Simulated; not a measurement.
# Charge state −2 of O_i (10-fold void) in LiMgVO4 (Cmcm), part 3 of 3

Aim: the structure, spin and electronic states of O_i (10-fold void) in LiMgVO4 (Cmcm) with charge −2. The model is a cell of 56 host atoms with 1 O put in.

Plane-wave PAW DFT, PBEsol; relaxation and single points of a defect supercell at fixed charge in a uniform background.

So far. Step 2 (Relaxation, PBEsol): After 100 cycles the residual stands at 0.13, against 0.11 at cycle 51 and a least value of 0.011. The cap of 100 cycles in the input ended the loop.

### Step 4. Levels and charges at this geometry

Level of this step: plane-wave PAW DFT, PBEsol; single point of a charged defect supercell on the structure relaxed with PBEsol.

The relaxed structure is kept and the sampling changed to a 2×2×2 shifted mesh. This run also reports how far each state near the gap is spread.

The sampling is now a 2×2×2 shifted mesh.

File qm2.point/input.yaml:

```yaml
crystal:
  checkpoint: "../qm2.relax_smeared.run"
  host: checkpoint
total_charge: -2
basis:
  ecutwfc: 420
  xc_grid: 2
hamiltonian:
  xc: pbesol
kpoints:
  mp_grid: { grid: [2, 2, 2], shift: [0.5, 0.5, 0.5] }
scf:
  occupations: { method: fermi_dirac, width: 0.01 }
  max_iter: 100
output:
  forces: true
  eigenvalues: true
  charged_corrections:
    epsilon: [3.63, 3.69, 3.6]
    static_epsilon: [12.15, 8.58, 7.38]
    defect_position: [0.512065, 0.487935, 0.487935]
  eigenstates: { localisation: true }
  populations: true
  band_densities: [{ bands: [v1, v1] }, { bands: [c1, c1] }]
  write_density: true
  write_potential: true
  volumetric_format: npy
checkpoint:
  read: "../qm2.relax_smeared.run"
  write: "../qm2.point.run"
  compress: false
  write_wavefunctions: false
  write_every: 100000
```

The run is started by

```bash
> dft run input.yaml --threads 4 --pin off --max-ram 7536MiB --backend cpu --events-out ev --progress --plain --runs-dir out
```

Numbers of over 12 decimals in the logs are rounded to 6 here.

Log:

```text
[...]
crystal.checkpoint: the structure is that of <dir>, a `relax` run, at its step 24: its result, under pbesol at a charge of -2 e; 57 atoms read, 0 with a starting moment; crystal.structure_sha256 for this input is
[...]
Crystal: 57 atoms, lattice volume = 599.453 Å³
Basis set: ecut = 420 eV, 11639 PW (Γ), exchange–correlation on 144×120×144 points (8 copies of the dense FFT grid, shifted against one another)
Bands: 261, of which v1, the nominal top of the filled ones, is band 204 counted from 1 (203 counted from 0)
Symmetry: 1 space group operations
[...]
k-points: 4 of 8 (time reversal used)
[...]
Stability of the state it starts from, as read at its close in the unpolarized treatment: not read negative (Ritz values of 1 − χ₀K, real part plus size of imaginary part, from 1.1 to 1.3, by its mixing steps under no symmetry)
[...]
iter 1 solved again at ethr=1.23e-7 eV; its pass at ethr=3.10e-3 eV (dr2=5.02e-4 eV) is discarded
[...]
SCF iter   8: F=-58553.231522 eV  HF=-58553.231522 eV  |F-HF|=1.84e-8  |Δ(HF+E_count)|=   1.35e-8  Δρ=2.06e-6  dr2=2.95e-8  ethr=2.45e-11  ⟨swp⟩=7.0  Hψ=5427  notcnv=0
SCF 1 converged in 8 iterations: F = -58553.231522 eV  dr2 = 2.95e-8
[...]
SCF converged after 8 iterations
Free energy (F): -58553.231522 eV
[...]
Internal energy: -58553.231522 eV  (E = F + TS)
E sigma→0 (E₀):  -58553.231522 eV
Fermi energy:    7.682659 eV
[...]
--- Forces (eV/Å), atoms counted from 1 ---
  atom   1  Li     0.00390335    -0.00195890    -0.00122751
  atom   2  Li     0.00089334    -0.00477589    -0.00486084
  [... 4 atoms left out ...]
  atom   7  Li    -0.00469405    -0.00451439    -0.00251505
  [... 7 atoms left out ...]
  atom  15  Mg    -0.00353773    -0.00158556    -0.00586877
  [... 2 atoms left out ...]
  atom  18  V      0.00463497    -0.00298504     0.01754226
  [... 4 atoms left out ...]
  atom  23  V     -0.01173853     0.02416989     0.01665677
  [... 10 atoms left out ...]
  atom  34  O      0.00691582    -0.00636406    -0.00252322
  [... 9 atoms left out ...]
  atom  44  O      0.00688315    -0.00356407     0.00402130
  atom  45  O     -0.00629006     0.01269828     0.00246990
  [... 6 atoms left out ...]
  atom  52  O     -0.00414699    -0.00277810    -0.00318469
  [... 4 atoms left out ...]
  atom  57  O      0.00090090    -0.01734642    -0.00856801
  max |Σ_I F_I| component: 4.77e-5 eV/Å
[...]
F Makov-Payne    = n/a  (the rows are of the electrons' constant alone; dft place-levels tells what screens the charge)
[...]
--- Band table (eV) ---
[...]
[... further k-points left out ...]
--- Löwdin populations: 57 sites ---
  site symbol       q [e]
     0     Li      2.2980
     1     Li      2.2940
  [... 4 atoms left out ...]
     6     Li      2.2972
  [... 7 atoms left out ...]
    14     Mg      8.4047
  [... 2 atoms left out ...]
    17      V     11.7202
  [... 4 atoms left out ...]
    22      V     11.7153
  [... 10 atoms left out ...]
    33      O      6.9275
  [... 9 atoms left out ...]
    43      O      6.8094
    44      O      6.9446
  [... 6 atoms left out ...]
    51      O      7.0280
  [... 4 atoms left out ...]
    56      O      6.9103
  spilling = 0.005748 (of n_electrons = 408.000000)
--- Band densities, each state counted as filled ---
  window                                       electrons  max residual (eV)  cut levels
  bands: [v1, v1]                               2.000000            7.3e-10           0
  bands: [c1, c1]                               2.000000             2.3e-4           0
```

It took 39 s on 4 threads of Arm Neoverse V2, shared host; peak memory 3 GiB.

Under PBEsol at a 2×2×2 shifted mesh the largest force component on this structure is 0.03 eV/Å.

From eigenstates.tsv, first k-point; energies on the run's zero. The participation number counts the atoms that a state is spread over, of 57; bands count from 0.

```csv
spin,band,energy (eV),occupation,participation,largest share on,share
both,198,5.269,2.00,24.0,O54,0.11
both,199,5.324,2.00,16.3,O44,0.13
both,200,5.572,2.00,9.1,O39,0.27
both,201,5.852,2.00,5.9,O57,0.34
both,202,6.078,2.00,5.4,O57,0.35
both,203,6.509,2.00,4.9,O57,0.31
both,204,8.852,0.00,4.3,V18,0.46
both,205,8.895,0.00,11.4,V23,0.18
both,206,8.933,0.00,10.4,V21,0.20
both,207,8.991,0.00,11.9,V18,0.19
both,208,9.031,0.00,6.5,V21,0.33
```

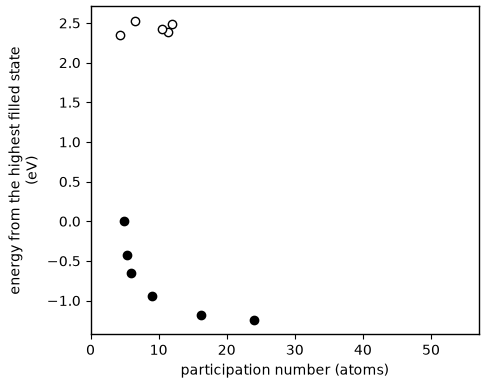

States next to the filling edge at the first k-point: energy against spread. Filled marks are occupied, open marks empty.

Under PBEsol at the first k-point of a 2×2×2 shifted mesh, the highest filled state is spread over 5 of 57 atoms, and the lowest empty one, 2.34 eV above it, is spread over 4 of 57 atoms.

Löwdin populations of the atoms near the centre, and their excess over far atoms of the same element, which can also hold differences between inequivalent host sites (the log counts sites from 0):

```csv
atom,distance from the centre (Å),electrons,excess
O57,0.60,6.910,0.050
V23,1.78,11.715,-0.010
V18,1.88,11.720,-0.005
Li2,2.11,2.294,-0.001
Li7,2.13,2.297,0.002
O34,2.19,6.928,0.067
O45,2.25,6.945,0.084
O52,2.29,7.028,0.168
```

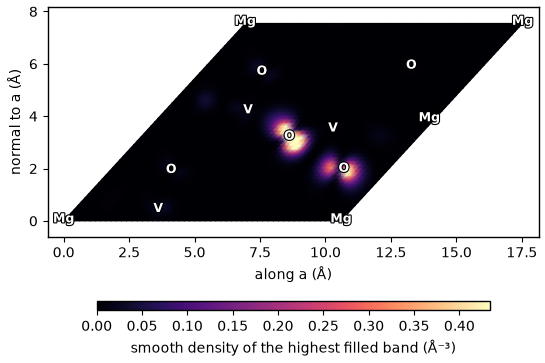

Smooth density of the highest filled band in the ac plane at fractional y = 0.488, through the centre, with atoms of Mg and V and O within 0.45 Å of it.

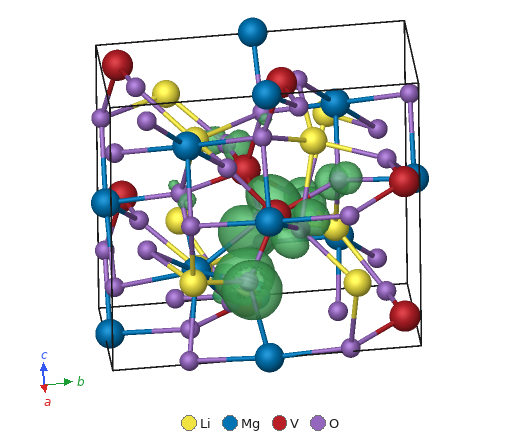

Surface of smooth density of the highest filled band = 0.04 Å⁻³, which holds about 70 % of the integral of its size.

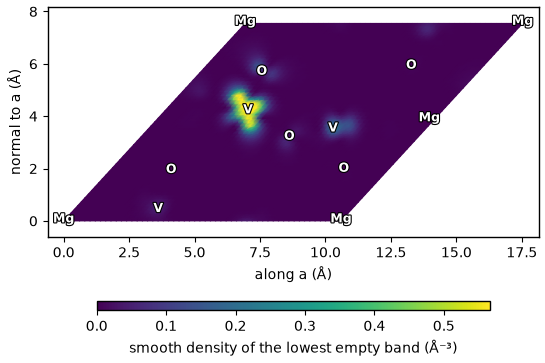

Smooth density of the lowest empty band in the ac plane at fractional y = 0.488, through the centre, with atoms of Mg and V and O within 0.45 Å of it.

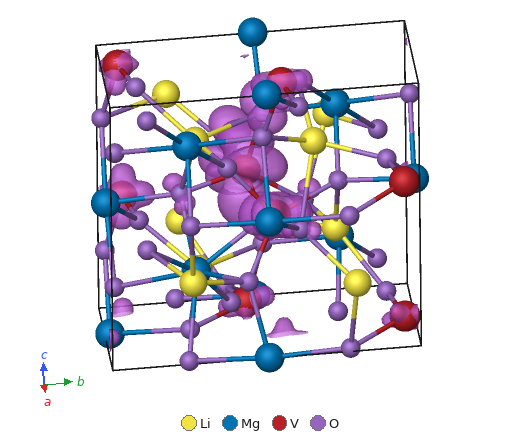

Surface of smooth density of the lowest empty band = 0.027 Å⁻³, which holds about 70 % of the integral of its size.

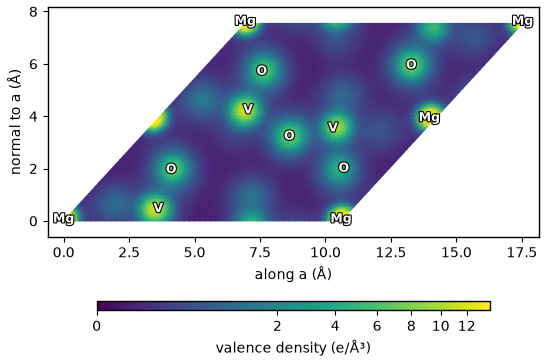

Valence density in the ac plane at fractional y = 0.488, through the centre, with atoms of Mg and V and O within 0.45 Å of it. It is the smooth field of the valence electrons, not physical close to the nuclei. The colour scale is stretched toward low values.

### Step 5. What came out

```json
{
 "charge": "−2",
 "total moment": "none, the run has no spin polarisation",
 "energy gained in the first finished relaxation of this state as set up": "5.97 eV, from the start as set up",
 "largest displacement from the places given at the start": "0.85 Å",
 "neighbours of O57": "Li 1.86, V 1.86, V 2.02, Mg 2.07, O 2.30, O 2.33 Å",
 "highest filled state at the first k-point": "spread over 5 of 57 atoms",
 "lowest empty state at the first k-point": "2.34 eV above it, spread over 4 of 57 atoms"
}
```

What this shows: At charge −2 the cell relaxes by 5.97 eV from its start (a figure that depends in part on that start) in its first finished relaxation; after the last one (PBEsol) atoms stand up to 0.85 Å from the places given at the start; at the first k-point the highest filled state is spread over 5 of 57 atoms and the lowest empty one lies 2.34 eV above it. The energy fell by 5.970 eV from the randomly displaced start; against the sites as typed, O31 ends farthest off, by 0.85 Å, once the mean shift is taken out. O57 ends 0.60 Å from where it was put, so the defect's name tells the start alone. Fixed occupations did not converge here, and a width of 0.01 eV did. Keep in mind: the images are only 8.4 Å apart; PBEsol makes the gap too small and tends to spread out bound carriers.

[Logs are printed without paths, hosts, clocks, repeated set-up lines and the standing remarks that a program may print on its own settings, such as how far it seeks lower states.]

[Hosts, paths, dates, database ids (printed as entryN), source tags and the programs' standing remarks are cut or masked in the printed files.]

[A defect's name tells the site on which it was built; relaxed atoms can leave that site.]

[For some hosts the program warned that the k-mesh of the response run may be too coarse for force constants and the static dielectric constant; such warnings are not shown here.]
